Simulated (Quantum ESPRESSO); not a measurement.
# Bands by layer and vacuum level of the (100) face of bcc Ba (6-atom slab)

Wanted: the bands by layer, the work function or ionisation potential, and valence spectra of the (100) face of bcc Ba (6-atom slab). Spin–orbit coupling is left out of the bands unless a step names it.

Calculated with Quantum ESPRESSO 7.5; DFT, PBEsol, plane waves, ultrasoft GBRV pseudopotentials, scalar-relativistic.

The database entry behind the starting cell differs from later determinations by our own check (0.1 to 0.3 % short, probably kX units), so it need not match the best structure at ambient conditions.

## (1) Starting point

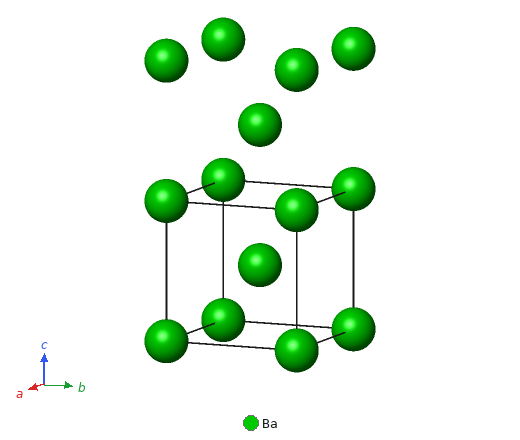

Start, viewed slightly off an axis; barium green. 1×1×2 cells are drawn. This picture shows the conventional cell, with its axes. Some periodic images of atoms are drawn too.

## (2) The crystal that the slab is cut from

The crystal itself, as given and without relaxation, is the reference for what the surface changes.

Contents of scf.in:

```
&control
  calculation = 'scf'
  prefix = 'pes'
  outdir = './tmp'
  pseudo_dir = './pp'
  tprnfor = .true.
  tstress = .true.
/
&system
  ibrav = 0
  nat = 1
  ntyp = 1
  ecutwfc = 40.0
  ecutrho = 200.0
  occupations = 'smearing'
  nbnd = 9
  smearing = 'fd'
  degauss = 0.00367
/
&electrons
  conv_thr = 6e-09
  mixing_beta = 0.5
  electron_maxstep = 120
/
ATOMIC_SPECIES
Ba 137.3270 ba_pbesol_v1.uspp.F.UPF
CELL_PARAMETERS angstrom
 -2.506500000 2.506500000 2.506500000
 2.506500000 -2.506500000 2.506500000
 2.506500000 2.506500000 -2.506500000
ATOMIC_POSITIONS crystal
Ba 0.000000000 0.000000000 0.000000000
K_POINTS automatic
6 6 6 0 0 0
```

On the command line:

```bash
OMP_NUM_THREADS=1 mpirun -n 4 pw.x -nk 4 -in scf.in > scf.out
```

The log of the run:

```text
Program PWSCF v.7.5 starts

     This program is part of the open-source Quantum ESPRESSO suite
     for quantum simulation of materials; please cite
         "P. Giannozzi et al., J. Phys.:Condens. Matter 21 395502 (2009);
         "P. Giannozzi et al., J. Phys.:Condens. Matter 29 465901 (2017);
         "P. Giannozzi et al., J. Chem. Phys. 152 154105 (2020);
          URL
     in publications or presentations arising from this work. More details at

     Parallel version (MPI & OpenMP), running on       4 processor cores
     Number of MPI processes:                 4
     Threads/MPI process:                     1

     MPI processes distributed on     1 nodes
     83843 MiB available memory on the printing compute node when the environment starts

     Current dimensions of program PWSCF are:
     Max number of different atomic species (ntypx) = 10
     Max number of k-points (npk) =  40000
     Max angular momentum in pseudopotentials (lmaxx) =  4
     Message from routine setup:
     using ibrav=0 with symmetry is DISCOURAGED, use correct ibrav instead

     K-points division:     npool     =       4
     Subspace diagonalization in iterative solution of the eigenvalue problem:
     a serial algorithm will be used

     G-vector sticks info
     --------------------
     sticks:   dense  smooth     PW     G-vecs:    dense   smooth      PW
     Sum        1019     809    281                20377    14579    3043

     Using Slab Decomposition

     bravais-lattice index     =            0
     lattice parameter (alat)  =       8.2040  a.u.
     unit-cell volume          =     425.0693 (a.u.)^3
     number of atoms/cell      =            1
     number of atomic types    =            1
     number of electrons       =        10.00
     number of Kohn-Sham states=            9
     kinetic-energy cutoff     =      40.0000  Ry
     charge density cutoff     =     200.0000  Ry
     scf convergence threshold =      6.0E-09
     mixing beta               =       0.5000
     number of iterations used =            8  plain     mixing
     Exchange-correlation= SLA  PW   PSX  PSC
                           (   1   4  10   8   0   0   0)

     celldm(1)=   8.204029  celldm(2)=   0.000000  celldm(3)=   0.000000
     celldm(4)=   0.000000  celldm(5)=   0.000000  celldm(6)=   0.000000

     crystal axes: (cart. coord. in units of alat)
               a(1) = (  -0.577350   0.577350   0.577350 )
               a(2) = (   0.577350  -0.577350   0.577350 )
               a(3) = (   0.577350   0.577350  -0.577350 )

     reciprocal axes: (cart. coord. in units 2 pi/alat)
               b(1) = ( -0.000000  0.866025  0.866025 )
               b(2) = (  0.866025 -0.000000  0.866025 )
               b(3) = (  0.866025  0.866025  0.000000 )

     PseudoPot. # 1 for Ba read from file:
     ./pp/ba_pbesol_v1.uspp.F.UPF
     Pseudo is Ultrasoft + core correction, Zval = 10.0
     Generated by new atomic code, or converted to UPF format
     Using radial grid of  907 points,  7 beta functions with:
                l(1) =   0
                l(2) =   0
                l(3) =   1
                l(4) =   1
                l(5) =   2
                l(6) =   2
                l(7) =   3
     Q(r) pseudized with  6 coefficients,  rinner =    1.700   1.700   1.700
                                                       1.700   1.700   1.700
                                                       1.700

     atomic species   valence    mass     pseudopotential
     Ba               10.00   137.32700     Ba( 1.00)

     48 Sym. Ops., with inversion, found

   Cartesian axes

     site n.     atom                  positions (alat units)
         1        Ba     tau(   1) = (   0.0000000   0.0000000   0.0000000  )

     number of k points=    16  Fermi-Dirac smearing, width (Ry)=  0.0037
                       cart. coord. in units 2pi/alat
        k(    1) = (   0.0000000   0.0000000   0.0000000), wk =   0.0092593
        k(    2) = (   0.1443376   0.1443376   0.0000000), wk =   0.1111111
        k(    3) = (   0.2886751   0.2886751   0.0000000), wk =   0.1111111
        k(    4) = (  -0.4330127  -0.4330127   0.0000000), wk =   0.0555556
        k(    5) = (   0.2886751   0.1443376   0.1443376), wk =   0.2222222
        k(    6) = (   0.4330127   0.2886751   0.1443376), wk =   0.4444444
        k(    7) = (   0.5773503   0.2886751   0.2886751), wk =   0.0740741
        k(    8) = (   0.2886751   0.2886751   0.2886751), wk =   0.0740741
        k(    9) = (   0.4330127   0.4330127   0.2886751), wk =   0.1111111
        k(   10) = (   0.0000000   0.0000000   0.2886751), wk =   0.0555556
        k(   11) = (  -0.0000000  -0.1443376   0.4330127), wk =   0.2222222
        k(   12) = (  -0.8660254  -0.2886751  -0.2886751), wk =   0.1111111
        k(   13) = (  -0.7216878  -0.1443376  -0.2886751), wk =   0.2222222
        k(   14) = (  -0.0000000  -0.0000000   0.5773503), wk =   0.0555556
        k(   15) = (  -0.8660254  -0.1443376  -0.1443376), wk =   0.1111111
        k(   16) = (  -0.8660254  -0.8660254  -0.8660254), wk =   0.0092593

     Dense  grid:    20377 G-vectors     FFT dimensions: (  40,  40,  40)

     Smooth grid:    14579 G-vectors     FFT dimensions: (  36,  36,  36)

     Estimated max dynamical RAM per process >      46.46 MB

     Estimated total dynamical RAM >     170.91 MB

     Check: negative core charge=   -0.000001

     Initial potential from superposition of free atoms

     starting charge       9.9862, renormalised to      10.0000

     negative rho (up, down):  9.732E-02 0.000E+00
     Starting wfcs are   13 randomized atomic wfcs

     total cpu time spent up to now is        0.4 secs

     per-process dynamical memory:    20.5 Mb

     Self-consistent Calculation

     iteration #  1     ecut=    40.00 Ry     beta= 0.50
     Davidson diagonalization with overlap
     ethr =  1.00E-02,  avg # of iterations =  1.9

     Threshold (ethr) on eigenvalues was too large:
     Diagonalizing with lowered threshold

     Davidson diagonalization with overlap
     ethr =  8.02E-06,  avg # of iterations =  6.2

     negative rho (up, down):  9.393E-02 0.000E+00

     total cpu time spent up to now is        0.9 secs

     total energy              =     -70.17097255 Ry
     estimated scf accuracy    <       0.00085411 Ry

     iteration #  2     ecut=    40.00 Ry     beta= 0.50
     Davidson diagonalization with overlap
     ethr =  8.54E-06,  avg # of iterations =  1.0

     negative rho (up, down):  9.091E-02 0.000E+00

     total cpu time spent up to now is        1.0 secs

     total energy              =     -70.17106878 Ry
     estimated scf accuracy    <       0.00021144 Ry

     iteration #  3     ecut=    40.00 Ry     beta= 0.50
     Davidson diagonalization with overlap
     ethr =  2.11E-06,  avg # of iterations =  2.6

     negative rho (up, down):  9.089E-02 0.000E+00

     total cpu time spent up to now is        1.2 secs

     total energy              =     -70.17108181 Ry
     estimated scf accuracy    <       0.00000442 Ry

     iteration #  4     ecut=    40.00 Ry     beta= 0.50
     Davidson diagonalization with overlap
     ethr =  4.42E-08,  avg # of iterations =  2.1

     negative rho (up, down):  9.086E-02 0.000E+00

     total cpu time spent up to now is        1.4 secs

     total energy              =     -70.17108295 Ry
     estimated scf accuracy    <       0.00000015 Ry

     iteration #  5     ecut=    40.00 Ry     beta= 0.50
     Davidson diagonalization with overlap
     ethr =  1.47E-09,  avg # of iterations =  3.9

     negative rho (up, down):  9.089E-02 0.000E+00

     total cpu time spent up to now is        1.6 secs

     total energy              =     -70.17108297 Ry
     estimated scf accuracy    <       0.00000012 Ry

     iteration #  6     ecut=    40.00 Ry     beta= 0.50
     Davidson diagonalization with overlap
     ethr =  1.24E-09,  avg # of iterations =  2.0

     negative rho (up, down):  9.089E-02 0.000E+00

     total cpu time spent up to now is        1.9 secs

     End of self-consistent calculation

          k = 0.0000 0.0000 0.0000 (  1865 PWs)   bands (ev):

   -23.0791  -8.0010  -8.0010  -8.0010   3.0259   7.6130   7.6130   7.6130
     9.0454

          k = 0.1443 0.1443 0.0000 (  1823 PWs)   bands (ev):

   -23.0683  -8.1239  -8.0391  -8.0017   3.5216   7.2359   7.2839   8.1104
     8.6678

          k = 0.2887 0.2887 0.0000 (  1826 PWs)   bands (ev):

   -23.0466  -8.3557  -8.1139  -8.0032   4.5401   6.6915   6.7394   8.9551
     9.1636

          k =-0.4330-0.4330 0.0000 (  1814 PWs)   bands (ev):

   -23.0357  -8.4654  -8.1504  -8.0040   4.8916   6.4751   7.0284   8.9978
     9.5917

          k = 0.2887 0.1443 0.1443 (  1818 PWs)   bands (ev):

   -23.0520  -8.2812  -8.0890  -8.0292   4.3448   6.6908   6.8655   8.4988
     9.1006

          k = 0.4330 0.2887 0.1443 (  1815 PWs)   bands (ev):

   -23.0357  -8.4079  -8.1788  -8.0396   5.1901   6.4289   6.6725   8.7960
     9.5141

          k = 0.5774 0.2887 0.2887 (  1815 PWs)   bands (ev):

   -23.0302  -8.3230  -8.3230  -8.0601   5.8740   6.3207   6.3207   9.2627
     9.2627

          k = 0.2887 0.2887 0.2887 (  1799 PWs)   bands (ev):

   -23.0397  -8.3688  -8.1089  -8.1089   5.3419   6.3479   6.3479   9.3748
     9.3748

          k = 0.4330 0.4330 0.2887 (  1806 PWs)   bands (ev):

   -23.0335  -8.3499  -8.2136  -8.1189   5.8401   6.2683   6.5498   9.4157
     9.6661

          k = 0.0000 0.0000 0.2887 (  1829 PWs)   bands (ev):

   -23.0582  -8.1501  -8.0790  -8.0790   3.9815   7.4230   7.4507   7.4507
     8.0864

          k =-0.0000-0.1443 0.4330 (  1807 PWs)   bands (ev):

   -23.0379  -8.3337  -8.1568  -8.0913   4.9499   6.4473   7.1503   7.9422
     9.3000

          k =-0.8660-0.2887-0.2887 (  1806 PWs)   bands (ev):

   -23.0276  -8.4307  -8.1949  -8.0874   5.3139   6.4230   6.9703   7.8406
     9.9275

          k =-0.7217-0.1443-0.2887 (  1817 PWs)   bands (ev):

   -23.0236  -8.3730  -8.2683  -8.1184   5.7154   5.9679   6.8707   8.4767
     9.1216

          k =-0.0000-0.0000 0.5774 (  1814 PWs)   bands (ev):

   -23.0203  -8.3083  -8.2406  -8.2406   5.4957   5.8282   8.1157   8.1157
     8.8171

          k =-0.8660-0.1443-0.1443 (  1828 PWs)   bands (ev):

   -23.0115  -8.3598  -8.2814  -8.2471   5.5041   5.5918   8.1054   8.3226
     9.9213

          k =-0.8660-0.8660-0.8660 (  1830 PWs)   bands (ev):

   -23.0034  -8.3236  -8.3236  -8.3236   5.2603   5.2603   9.8011   9.8012
    10.5450

     the Fermi energy is     5.8148 ev

!    total energy              =     -70.17108298 Ry
     estimated scf accuracy    <          1.2E-09 Ry
     smearing contrib. (-TS)   =      -0.00104064 Ry
     internal energy E=F+TS    =     -70.17004234 Ry

     The total energy is F=E-TS. E is the sum of the following terms:
     one-electron contribution =     -12.84544028 Ry
     hartree contribution      =       8.56035281 Ry
     xc contribution           =     -27.46884857 Ry
     ewald contribution        =     -38.41610630 Ry

     convergence has been achieved in   6 iterations

     negative rho (up, down):  9.089E-02 0.000E+00

     Forces acting on atoms (cartesian axes, Ry/au):

     atom    1 type  1   force =     0.00000000    0.00000000    0.00000000

     Total force =     0.000000     Total SCF correction =     0.000000

     Computing stress (Cartesian axis) and pressure

     negative rho (up, down):  9.089E-02 0.000E+00
          total   stress  (Ry/bohr**3)                   (kbar)     P=       -5.95
  -0.00004048  -0.00000000  -0.00000000           -5.95       -0.00       -0.00
  -0.00000000  -0.00004048  -0.00000000           -0.00       -5.95       -0.00
  -0.00000000  -0.00000000  -0.00004048           -0.00       -0.00       -5.95

     XML data file, charge density, pseudopotentials, collected wavefunctions

     Called by init_run:

     Called by electrons:

     Called by c_bands:

     Called by *egterg:

     Called by h_psi:
                                        0.00s GPU  (      96 calls)

     General routines

     Parallel routines

=------------------------------------------------------------------------------=
   JOB DONE.
=------------------------------------------------------------------------------=
```

The job ended after 2.8 s (4 MPI ranks of Arm Neoverse V1, shared host).

This step gave:

| Quantity | Value |
| --- | --- |
| free energy | -954.7262 eV |
| Fermi energy | 5.815 eV |
| pressure | -0.595 GPa |

The run ends at a pressure of -0.59 GPa.

[end of part 1 of 7]

[Logs are printed without paths, hosts, clocks, repeated set-up lines and the standing remarks that a program may print on its own settings, such as how far it seeks lower states.]

[Hosts, paths, dates, database ids (printed as entryN), source tags and the programs' standing remarks are cut or masked in the printed files.]

[Maps of the electrostatic potential energy from the unnamed code leave out the sawtooth potential of an applied field or a dipole correction, so their vacuum need not be flat; work functions include it.]
